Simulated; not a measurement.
# As_F in MgF2 (P4_2/mnm), charge +1

One charge state (+1) of a substitutional impurity in MgF2 (P4_2/mnm), run in a cell of 72 host atoms with 1 F taken out and 1 As put in.

Program: an electronic-structure code. Level of theory: plane-wave PAW DFT, PBEsol; relaxation and single points of a defect supercell at fixed charge in a uniform background. Results are calculated unless marked as measured.

## 1. Starting point

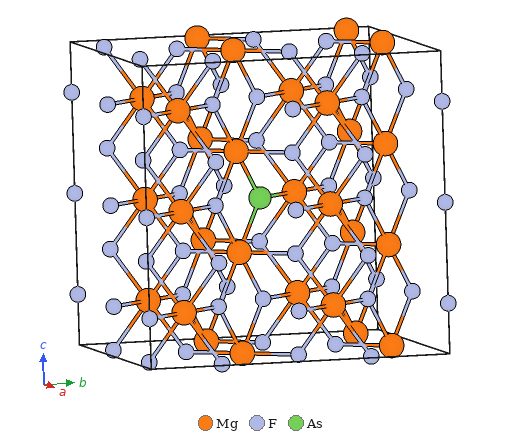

The cell as given, slightly off an axis (magnesium orange, fluorine light blue, arsenic green). Bonds to atoms that aren't drawn are left out. Some periodic images of atoms are drawn too.

The cell holds 72 atoms: 24 Mg, 47 F and 1 As. Cell: a = 9.279 Å, b = 9.279 Å, c = 9.191 Å, α = 90.0°, β = 90.0°, γ = 90.0°. It derives from MgF2 (space group P4_2/mnm). Nearest the centre at fractional (0.402, 0.598, 0.500): As28 at 0.00 Å, Mg25 at 1.99 Å, Mg62 at 2.00 Å, Mg68 at 2.00 Å, F48 at 2.58 Å, F35 at 2.82 Å, F9 at 2.82 Å, F29 at 2.82 Å. The cell carries charge +1.

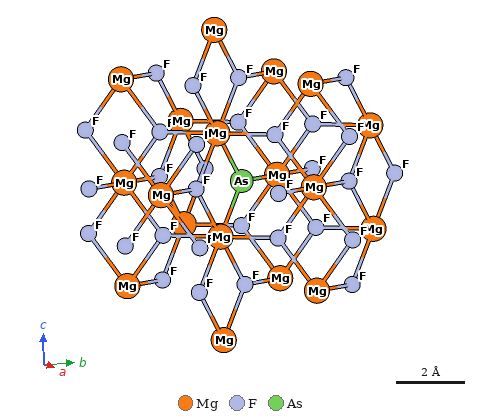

The atoms within 5 Å of the centre.

Screening for the image-charge correction: ε∞ = (2.03, 2.03, 2.06), ε0 = (5.73, 5.73, 4.84), from a response run on this crystal (DFPT, PBEsol) at that run's own cell.

The cell's shortest repeat is 9.2 Å.

The run is spin-polarised, with the moment locked to 3 μB.

## 2. Relaxing the atoms, PBEsol

Random displacements of about 0.05 Å break the site symmetry at the start, so that the relaxation can reach a distorted minimum if there is one. Forces are taken at one point at (¼, ¼, ¼). The cell holds 1 electron fewer than the neutral one, with a uniform background that keeps it neutral on the whole. The moment is locked at 3 μB to get this spin state; other moments, where tried, are runs of their own.

qp1_M3.relax/input.yaml

```yaml
crystal:
  lattice:
    - [9.27873723, 0.0, 0.0]
    - [0.0, 9.27873723, 0.0]
    - [0.0, 0.0, 9.19092355]
  atoms:
    - { symbol: Mg, position: [0.25, 0.25, 0.16666667] }
    - { symbol: Mg, position: [0.0, 0.0, 0.0] }
    - { symbol: F, position: [0.34826869, 0.34826869, 0.0] }
    - { symbol: F, position: [0.40173131, 0.09826869, 0.16666667] }
    - { symbol: F, position: [0.15173131, 0.15173131, 0.0] }
    - { symbol: F, position: [0.09826869, 0.40173131, 0.16666667] }
    - { symbol: Mg, position: [0.25, 0.25, 0.5] }
    - { symbol: Mg, position: [0.0, 0.0, 0.33333333] }
    - { symbol: F, position: [0.34826869, 0.34826869, 0.33333333] }
    - { symbol: F, position: [0.40173131, 0.09826869, 0.5] }
    - { symbol: F, position: [0.15173131, 0.15173131, 0.33333333] }
    - { symbol: F, position: [0.09826869, 0.40173131, 0.5] }
    - { symbol: Mg, position: [0.25, 0.25, 0.83333333] }
    - { symbol: Mg, position: [0.0, 0.0, 0.66666667] }
    - { symbol: F, position: [0.34826869, 0.34826869, 0.66666667] }
    - { symbol: F, position: [0.40173131, 0.09826869, 0.83333333] }
    - { symbol: F, position: [0.15173131, 0.15173131, 0.66666667] }
    - { symbol: F, position: [0.09826869, 0.40173131, 0.83333333] }
    - { symbol: Mg, position: [0.25, 0.75, 0.16666667] }
    - { symbol: Mg, position: [0.0, 0.5, 0.0] }
    - { symbol: F, position: [0.34826869, 0.84826869, 0.0] }
    - { symbol: F, position: [0.40173131, 0.59826869, 0.16666667] }
    - { symbol: F, position: [0.15173131, 0.65173131, 0.0] }
    - { symbol: F, position: [0.09826869, 0.90173131, 0.16666667] }
    - { symbol: Mg, position: [0.25, 0.75, 0.5] }
    - { symbol: Mg, position: [0.0, 0.5, 0.33333333] }
    - { symbol: F, position: [0.34826869, 0.84826869, 0.33333333] }
    - { symbol: As, position: [0.40173131, 0.59826869, 0.5] }
    - { symbol: F, position: [0.15173131, 0.65173131, 0.33333333] }
    - { symbol: F, position: [0.09826869, 0.90173131, 0.5] }
    - { symbol: Mg, position: [0.25, 0.75, 0.83333333] }
    - { symbol: Mg, position: [0.0, 0.5, 0.66666667] }
    - { symbol: F, position: [0.34826869, 0.84826869, 0.66666667] }
    - { symbol: F, position: [0.40173131, 0.59826869, 0.83333333] }
    - { symbol: F, position: [0.15173131, 0.65173131, 0.66666667] }
    - { symbol: F, position: [0.09826869, 0.90173131, 0.83333333] }
    - { symbol: Mg, position: [0.75, 0.25, 0.16666667] }
    - { symbol: Mg, position: [0.5, 0.0, 0.0] }
    - { symbol: F, position: [0.84826869, 0.34826869, 0.0] }
    - { symbol: F, position: [0.90173131, 0.09826869, 0.16666667] }
    - { symbol: F, position: [0.65173131, 0.15173131, 0.0] }
    - { symbol: F, position: [0.59826869, 0.40173131, 0.16666667] }
    - { symbol: Mg, position: [0.75, 0.25, 0.5] }
    - { symbol: Mg, position: [0.5, 0.0, 0.33333333] }
    - { symbol: F, position: [0.84826869, 0.34826869, 0.33333333] }
    - { symbol: F, position: [0.90173131, 0.09826869, 0.5] }
    - { symbol: F, position: [0.65173131, 0.15173131, 0.33333333] }
    - { symbol: F, position: [0.59826869, 0.40173131, 0.5] }
    - { symbol: Mg, position: [0.75, 0.25, 0.83333333] }
    - { symbol: Mg, position: [0.5, 0.0, 0.66666667] }
    - { symbol: F, position: [0.84826869, 0.34826869, 0.66666667] }
    - { symbol: F, position: [0.90173131, 0.09826869, 0.83333333] }
    - { symbol: F, position: [0.65173131, 0.15173131, 0.66666667] }
    - { symbol: F, position: [0.59826869, 0.40173131, 0.83333333] }
    - { symbol: Mg, position: [0.75, 0.75, 0.16666667] }
    - { symbol: Mg, position: [0.5, 0.5, 0.0] }
    - { symbol: F, position: [0.84826869, 0.84826869, 0.0] }
    - { symbol: F, position: [0.90173131, 0.59826869, 0.16666667] }
    - { symbol: F, position: [0.65173131, 0.65173131, 0.0] }
    - { symbol: F, position: [0.59826869, 0.90173131, 0.16666667] }
    - { symbol: Mg, position: [0.75, 0.75, 0.5] }
    - { symbol: Mg, position: [0.5, 0.5, 0.33333333] }
    - { symbol: F, position: [0.84826869, 0.84826869, 0.33333333] }
    - { symbol: F, position: [0.90173131, 0.59826869, 0.5] }
    - { symbol: F, position: [0.65173131, 0.65173131, 0.33333333] }
    - { symbol: F, position: [0.59826869, 0.90173131, 0.5] }
    - { symbol: Mg, position: [0.75, 0.75, 0.83333333] }
    - { symbol: Mg, position: [0.5, 0.5, 0.66666667] }
    - { symbol: F, position: [0.84826869, 0.84826869, 0.66666667] }
    - { symbol: F, position: [0.90173131, 0.59826869, 0.83333333] }
    - { symbol: F, position: [0.65173131, 0.65173131, 0.66666667] }
    - { symbol: F, position: [0.59826869, 0.90173131, 0.83333333] }
  host:
    repeats: [2, 2, 3]
    atoms:
      - { symbol: Mg, position: [0.5, 0.5, 0.5] }
      - { symbol: Mg, position: [0.0, 0.0, 0.0] }
      - { symbol: F, position: [0.69653738, 0.69653738, 0.0] }
      - { symbol: F, position: [0.80346262, 0.19653738, 0.5] }
      - { symbol: F, position: [0.30346262, 0.30346262, 0.0] }
      - { symbol: F, position: [0.19653738, 0.80346262, 0.5] }
total_charge: 1
basis:
  ecutwfc: 420
  xc_grid: 2
hamiltonian:
  xc: pbesol
  pseudopotentials: { kind: paw, paw: { folder: soft_1 }, xc_functional: pbe }
kpoints:
  mp_grid: { grid: [1, 1, 1], shift: [0.25, 0.25, 0.25] }
magnetization:
  spin_polarized: true
  initial_magnetization: 3
  spin_locking: { lock_magnetization: hard }
scf:
  occupations: { method: fixed }
  max_iter: 80
output:
  forces: true
  charged_corrections:
    epsilon: [2.03, 2.03, 2.06]
    static_epsilon: [5.73, 5.73, 4.84]
    defect_position: [0.401731, 0.598269, 0.5]
relax:
  f_tol: 0.02
  max_steps: 80
  random_displacement: { amplitude: 0.05, seed: 1499 }
checkpoint:
  write: "../qp1_M3.relax.run"
  compress: false
  write_wavefunctions: true
  write_every: 100000
```

On the command line:

```console
$ dft run input.yaml --threads 4 --pin off --max-ram 15073MiB --backend cpu --events-out ev --progress --plain --runs-dir out
```

Numbers of over 12 decimals in the logs are rounded to 6 here.

The program printed:

```text
[... repeated set-up lines and file paths are left out, and long positions are rounded to six places ...]
Engine: dft, aarch64-unknown-linux-gnu
Pseudopotentials: kind: paw
Pseudopotential: Mg, paw, valence charge 10, recommended cutoff 420 eV (normal), soft_1/Mg.paw
Pseudopotential: F, paw, valence charge 7, recommended cutoff 420 eV (normal), soft_1/F.paw
Pseudopotential: As, paw, valence charge 15, recommended cutoff 420 eV (normal), soft_1/As.paw
Functional definition: PBEsol
  exchange = pbesol_x
  correlation = pbesol_c
Crystal: 72 atoms, lattice volume = 791.292 Å³
Basis set: ecut = 420 eV, 15483 PW (Γ), exchange–correlation on 128×128×128 points (8 copies of the dense FFT grid, shifted against one another)
Bands: 365, of which v1, the nominal top of the filled ones, is band 292 counted from 1 (291 counted from 0)
Symmetry: 1 space group operations
k-points: 1
Non-local potential: Mg, projectors of the file, l = 0: 3, l = 1: 2, l = 2: 1
Non-local potential: F, projectors of the file, l = 0: 2, l = 1: 2, l = 2: 1
Non-local potential: As, projectors of the file, l = 0: 2, l = 1: 2, l = 2: 3, l = 3: 1
PAW form: soft (Blöchl's): semilocal exchange-correlation on the pseudo side does not see the compensation charge
PAW frozen core: Mg, regenerated for the run's functional, and the local potential with it (the file was generated under x = pbe(κ = 0.804, μ = 0.219515), c = pbe(β = 0.066725))
PAW frozen core: F, regenerated for the run's functional, and the local potential with it (the file was generated under x = pbe(κ = 0.804, μ = 0.219515), c = pbe(β = 0.066725))
PAW frozen core: As, regenerated for the run's functional, and the local potential with it (the file was generated under x = pbe(κ = 0.804, μ = 0.219515), c = pbe(β = 0.066725))
PAW one-centre angular grid: Mg, 110 points (default); XC on 64 Gauss nodes
PAW one-centre angular grid: F, 110 points (default); XC on 64 Gauss nodes
PAW one-centre angular grid: As, 590 points (default); XC on 64 Gauss nodes
Initial density: superposition of atomic densities (chi_scale 0.1, normalization cell, long waves 6 % of neutral atoms scaled as one to the charged cell's electrons (reshape's long-wave potential 1.06 eV rms, cloud 1.98 Å wide))
Starting moments: Σ|m| = 3 μB on 72 of 72 sites
Initial wavefunctions: pseudopotential atomic-orbital guess
Functional: x = pbesol(κ = 0.804, μ = 0.123457), c = pbesol(β = 0.046)
SCF iter   1: F=—  HF=-88485.839805 eV  |F-HF|=—  |Δ(HF+E_count)|=         —  Δρ=7.88e-2 (↑6.24e-2 ↓7.88e-2)  dr2=1.86e2  dr2_m=2.60e0  M=3.000 μB ∫|m|=3.166 μB  β_m=0.30  ethr=3.10e-3  ⟨swp⟩=6.0  Hψ=2200  notcnv=0  defer=136
preconditioner: auto → Resta (q_TF=auto, 2.593 Å⁻¹)  ε∞=3.1  [insulator: Δε(μ)=0.043 eV  Ē_g=17.622 eV  n_scr=250 (ndim 8)  ℏωp=25.8 eV  f_vac=0.004  ε∞_Penn≈3.1]
spin=Collinear: Resta preconditioning applied to the charge; magnetization (m = ρ↑ − ρ↓) channel mixes plain (no charge-response kernel on spin).
SCF iter   2: F=—  HF=-88448.407911 eV  |F-HF|=—  |Δ(HF+E_count)|=    3.74e1  Δρ=4.54e-2 (↑3.58e-2 ↓4.54e-2)  dr2=6.16e1  dr2_m=8.74e-1  M=3.000 μB ∫|m|=3.174 μB  β_m=0.41  ethr=3.10e-3  ⟨swp⟩=2.5  Hψ=1326  notcnv=0  defer=142
SCF iter   3: F=—  HF=-88438.404745 eV  |F-HF|=—  |Δ(HF+E_count)|=    1.00e1  Δρ=2.81e-2 (↑1.99e-2 ↓2.81e-2)  dr2=1.25e1  dr2_m=8.91e-1  M=3.000 μB ∫|m|=3.330 μB  β_m=0.43  ethr=3.10e-3  ⟨swp⟩=3.0  Hψ=1329  notcnv=0  defer=142
SCF iter   4: F=—  HF=-88436.613463 eV  |F-HF|=—  |Δ(HF+E_count)|=    1.79e0  Δρ=1.44e-2 (↑1.03e-2 ↓1.44e-2)  dr2=4.01e0  dr2_m=3.41e-1  M=3.000 μB ∫|m|=3.256 μB  β_m=0.65  ethr=2.14e-3  ⟨swp⟩=2.0  Hψ=1179  notcnv=0  defer=141
SCF iter   5: F=—  HF=-88436.029707 eV  |F-HF|=—  |Δ(HF+E_count)|=   5.84e-1  Δρ=2.97e-3 (↑2.55e-3 ↓2.97e-3)  dr2=2.94e-1  dr2_m=2.29e-3  M=3.000 μB ∫|m|=3.137 μB  β_m=0.67  ethr=6.88e-4  ⟨swp⟩=3.0  Hψ=1043  notcnv=0  defer=142
SCF iter   6: F=—  HF=-88435.986091 eV  |F-HF|=—  |Δ(HF+E_count)|=   4.36e-2  Δρ=1.34e-3 (↑1.08e-3 ↓1.34e-3)  dr2=2.93e-2  dr2_m=1.46e-3  M=3.000 μB ∫|m|=3.103 μB  β_m=0.78  ethr=5.04e-5  ⟨swp⟩=3.0  Hψ=1084  notcnv=0  defer=143
SCF iter   7: F=—  HF=-88435.996754 eV  |F-HF|=—  |Δ(HF+E_count)|=   1.07e-2  Δρ=7.75e-4 (↑6.32e-4 ↓7.75e-4)  dr2=1.02e-2  dr2_m=2.16e-4  M=3.000 μB ∫|m|=3.098 μB  β_m=0.72  ethr=5.03e-6  ⟨swp⟩=3.0  Hψ=1089  notcnv=0  defer=143
SCF iter   8: F=—  HF=-88435.996643 eV  |F-HF|=—  |Δ(HF+E_count)|=   1.11e-4  Δρ=1.72e-4 (↑1.35e-4 ↓1.72e-4)  dr2=6.17e-4  dr2_m=2.16e-5  M=3.000 μB ∫|m|=3.097 μB  β_m=0.74  ethr=1.76e-6  ⟨swp⟩=3.0  Hψ=988  notcnv=0  defer=143
SCF iter   9: F=—  HF=-88435.998655 eV  |F-HF|=—  |Δ(HF+E_count)|=   2.01e-3  Δρ=6.72e-5 (↑5.60e-5 ↓6.72e-5)  dr2=1.01e-4  dr2_m=2.52e-6  M=3.000 μB ∫|m|=3.098 μB  β_m=0.78  ethr=1.06e-7  ⟨swp⟩=2.0  Hψ=1038  notcnv=0  defer=142
SCF iter  10: F=—  HF=-88435.998695 eV  |F-HF|=—  |Δ(HF+E_count)|=   3.95e-5  Δρ=3.09e-5 (↑3.03e-5 ↓3.09e-5)  dr2=1.76e-5  dr2_m=4.72e-7  M=3.000 μB ∫|m|=3.098 μB  β_m=0.74  ethr=1.73e-8  ⟨swp⟩=2.0  Hψ=1047  notcnv=0  defer=142
[...]
relax step   7: F+E_penalty+E_count = -88442.08041353 eV  Δ(F+E_penalty+E_count) = -5.318e-2 eV  max|allowed force component| = 2.499e-1 eV/Å  Δτ_max = 0.1217 Å  (6 SCF iters, dr2 threshold 1.50e-5 eV, accepted)
relax step   8: F+E_penalty+E_count = -88442.14874103 eV  Δ(F+E_penalty+E_count) = -6.833e-2 eV  max|allowed force component| = 9.943e-2 eV/Å  Δτ_max = 0.1924 Å  (6 SCF iters, dr2 threshold 4.79e-5 eV, accepted)
relax step   9: F+E_penalty+E_count = -88442.15326785 eV  Δ(F+E_penalty+E_count) = -4.527e-3 eV  max|allowed force component| = 1.279e-1 eV/Å  Δτ_max = 0.1341 Å  (7 SCF iters, dr2 threshold 1.57e-6 eV, accepted)
relax step  10: F+E_penalty+E_count = -88442.16414450 eV  Δ(F+E_penalty+E_count) = -1.088e-2 eV  max|allowed force component| = 2.543e-2 eV/Å  Δτ_max = 0.0604 Å  (6 SCF iters, dr2 threshold 2.59e-6 eV, accepted)
[...]
relax step  11: F+E_penalty+E_count = -88442.16472939 eV  Δ(F+E_penalty+E_count) = -5.849e-4 eV  max|allowed force component| = 1.162e-2 eV/Å  Δτ_max = 0.0105 Å  (6 SCF iters, accepted)
NSCF: frozen V_eff on 1 k-points
the band table was solved once a step of the walk had ended and its energy, with any forces and stress, was formed, with the checks that follow a solve (2970 applications of the Hamiltonian). They found nothing against the state; [...]
SCF converged after 6 iterations
Stability checked in part: among states of this total moment the steps that led to this state did not find it unstable. No probe was made; neither looks for a lower state of another moment (fixed_total_moment; see scf.lower_state_search)
Magnetization: 3.0000 μB (293.0000 up, 290.0000 down)
Absolute magnetization: 3.0484 μB (∫|ρ↑−ρ↓|, with the PAW one-centre terms)
Spin contamination: 0.0021 ħ² per cell (⟨S²⟩ above its minimum at these occupations)
Per-site moments (μB) at R_I (Å): [(0.000103807, 0.816457), (2.032682392487139e-5, 0.818560), (0.000323365, 0.820587), [... 69 left out ...]
Free energy (F): -88442.164729 eV
Harris-Foulkes:  -88442.164729 eV  (|F-HF|=1.60e-8)
Internal energy: -88442.164729 eV  (E = F + TS)
E sigma→0 (E₀):  -88442.164729 eV
Fermi energy:    5.287845 (↑ 5.287845, ↓ 2.421213) eV
--- Per-component energies (eV) ---
  E_band       = -9993.488206
  E_kinetic    = 11147.230132
  E_local      = -67264.492071  (includes V_loc(G=0)·N_el)
  E_nonlocal   = 8406.938475
  E_hartree    = 23898.838179
  E_xc         = -4297.190819
  E_vxc        = -5533.909763  (∫ρ·V_xc dr)
  E_paw        = -18244.373341  (= ΣΔE_a)
  E_vpaw       = -4546.965163  (= ΣTr[D̂ρ^β])
  E_aug_tail   = 0.028974  (compensation charges beyond the density's cutoff)
  E_ewald      = -42093.518191
  E_core_change = 4.373931  (= ΣΔE_core)
  E_smearing   = -0.000000  (= −TS)
  E_closure    = 0.000000  (closes the sum)
  E_deformation_potential = 13.130461  (in the stress; not in F)
  Σ components = -88442.164729   (vs F -88442.164729, Δ=0.00e0)
--- Forces (eV/Å), atoms counted from 1 ---
  atom   1  Mg    -0.00049979    -0.00054435     0.00039121
  atom   2  Mg    -0.00016703     0.00007371     0.00004237
  [... 12 atoms left out ...]
  atom  15  F      0.00195752     0.00033697     0.00117687
  [... 9 atoms left out ...]
  atom  25  Mg    -0.01161645     0.00436293     0.00009167
  [... 2 atoms left out ...]
  atom  28  As     0.00933107    -0.00870949     0.00008762
  atom  29  F     -0.00060683     0.00133139     0.00016034
  [... 3 atoms left out ...]
  atom  33  F      0.00017466     0.00052245     0.00187844
  [... 1 atom left out ...]
  atom  35  F     -0.00064650     0.00138167    -0.00026347
  [... 12 atoms left out ...]
  atom  48  F      0.00229515    -0.00185821    -0.00002963
  [... 13 atoms left out ...]
  atom  62  Mg    -0.00120426     0.00180619     0.00320400
  [... 5 atoms left out ...]
  atom  68  Mg    -0.00110396     0.00187963    -0.00311436
  [... 2 atoms left out ...]
  atom  71  F      0.00227430    -0.00144444     0.00162456
  [... 1 atom left out ...]
  max |Σ_I F_I| component: 8.30e-6 eV/Å
--- Charged-cell corrections in eV (Makov–Payne, q = +1.000 e, ε = [5.730, 5.730, 4.840]) ---
  F (periodic)     = -88442.164729  (uncorrected; the corrections below are reported, never added to it)
  E_corr1          = +0.406973  (monopole, q²α_M/2ε̄L, of the cell on which ε is isotropic)
  F Makov-Payne    = -88441.757757  (F + E_corr1; no measured alignment; for a localised charge, not one spread in a band: unchecked)
  no potential alignment in this run, which stands beside a crystal: run the host's input off dft write-host-input, and read the two finished runs by dft place-levels (neither reads a slab, a wire or a sheet, whose cell leaves a vacuum)
--- Band table (eV) ---
  k-point 0 ↑: bands = ["-68.3754", "-68.3264", "-68.3261", "-68.1933", [... 357 left out ...] "18.0417", "18.1081", "18.1483", "18.2049"]
  k-point 0 ↓: bands = ["-68.3601", "-68.3139", "-68.3136", "-68.1930", [... 357 left out ...] "18.0805", "18.1565", "18.1919", "18.2347"]
--- Relaxed structure (11 steps of the walk, 11 accepted, 0 SCFs on fresh bases) ---
  F+E_penalty+E_count = -88442.16472939 eV   max|allowed force component| = 1.162e-2 eV/Å
  atoms:
    - { symbol: Mg, position: [0.249204, 0.248434, 0.164500] }
    - { symbol: Mg, position: [0.003327, -0.004099, -0.000593] }
    [... 12 atoms left out ...]
    - { symbol: F, position: [0.350613, 0.346783, 0.666456] }
    [... 9 atoms left out ...]
    - { symbol: Mg, position: [0.198007, 0.767182, 0.499407] }
    [... 2 atoms left out ...]
    - { symbol: As, position: [0.447438, 0.670708, 0.499422] }
    - { symbol: F, position: [0.148149, 0.651093, 0.331380] }
    [... 3 atoms left out ...]
    - { symbol: F, position: [0.329181, 0.862976, 0.663453] }
    [... 1 atom left out ...]
    - { symbol: F, position: [0.148148, 0.651086, 0.667429] }
    [... 12 atoms left out ...]
    - { symbol: F, position: [0.594594, 0.393581, 0.499404] }
    [... 13 atoms left out ...]
    - { symbol: Mg, position: [0.518938, 0.471562, 0.314726] }
    [... 5 atoms left out ...]
    - { symbol: Mg, position: [0.518930, 0.471550, 0.684082] }
    [... 2 atoms left out ...]
    - { symbol: F, position: [0.669757, 0.634544, 0.668767] }
    [... 1 atom left out ...]
```

Elapsed: 5.5 min, on 4 threads of Arm Neoverse V1, shared host; peak memory 3.2 GiB.

Relaxation path:

```
step  energy less that of the first step (eV)  largest force component (eV/Å)
   1                                   0.0000                          7.2056
   2                                  -3.7554                          3.3078
   3                                  -5.1880                          1.3406
   4                                  -5.8419                          0.3897
   5                                  -5.9709                          0.1671
   6                                  -6.0285                          0.2853
   7                                  -6.0817                          0.2499
   8                                  -6.1500                          0.0994
   9                                  -6.1546                          0.1279
  10                                  -6.1654                          0.0254
  11                                  -6.1660                          0.0116
```

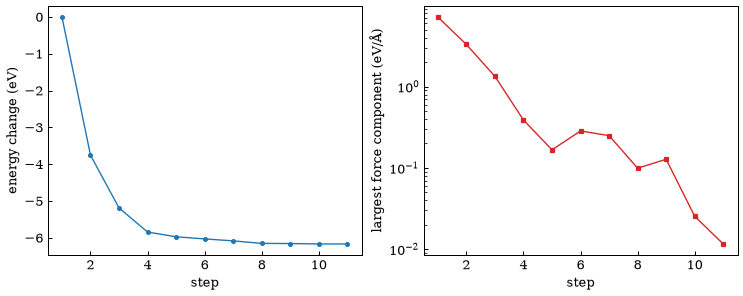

Energy and largest force along the relaxation.

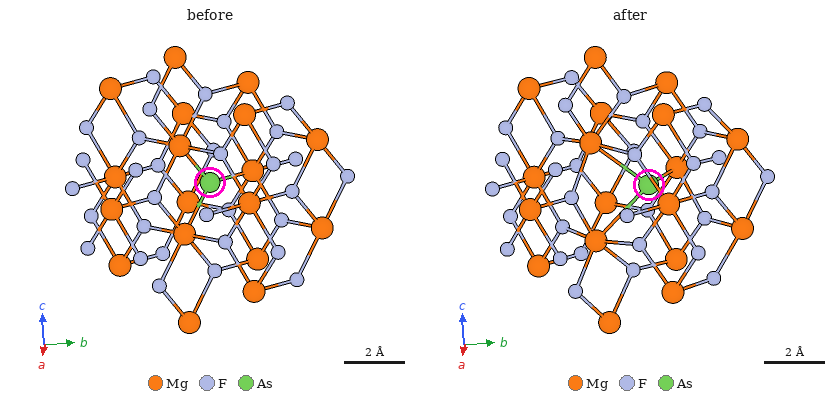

Before and after: the atoms that start within 5 Å of the centre. As28, which moves most, is ringed if it is among them.

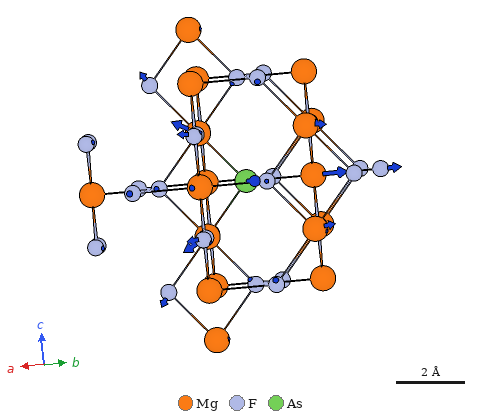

Displacements in the relaxation from the typed sites near the centre, exaggerated, the mean shift taken out; the longest in the cell stands for 0.79 Å.

The atoms that moved most (Å, from the sites as typed, ahead of the random displacement, the mean shift of all atoms taken out):

```
atom      dx      dy      dz  length
As28   0.422   0.672   0.000   0.793
Mg25  -0.485   0.159   0.000   0.510
Mg68   0.173  -0.264   0.166   0.357
Mg62   0.173  -0.264  -0.166   0.357
 F30  -0.235   0.143   0.000   0.275
 F65   0.165  -0.160  -0.025   0.231
 F71   0.165  -0.160   0.025   0.231
 F27  -0.179   0.136   0.024   0.227
```

The largest force component ends at 0.0116 eV/Å, within the tolerance of 0.02 eV/Å. The energy fell by 6.17 eV, counted from the randomly displaced start.

Neighbours of As28 at the end:

```
atom  distance (Å)
Mg25         2.481
 F33         2.581
 F27         2.581
Mg68         2.595
Mg62         2.595
 F71         2.606
 F65         2.606
 F66         2.608
```

(Continued in part 2 of 2.)

[Logs are printed without paths, hosts, clocks, repeated set-up lines and the standing remarks that a program may print on its own settings, such as how far it seeks lower states.]

[Hosts, paths, dates, database ids (printed as entryN), source tags and the programs' standing remarks are cut or masked in the printed files.]

[A defect's name tells the site on which it was built; relaxed atoms can leave that site.]

[For some hosts the program warned that the k-mesh of the response run may be too coarse for force constants and the static dielectric constant; such warnings are not shown here.]
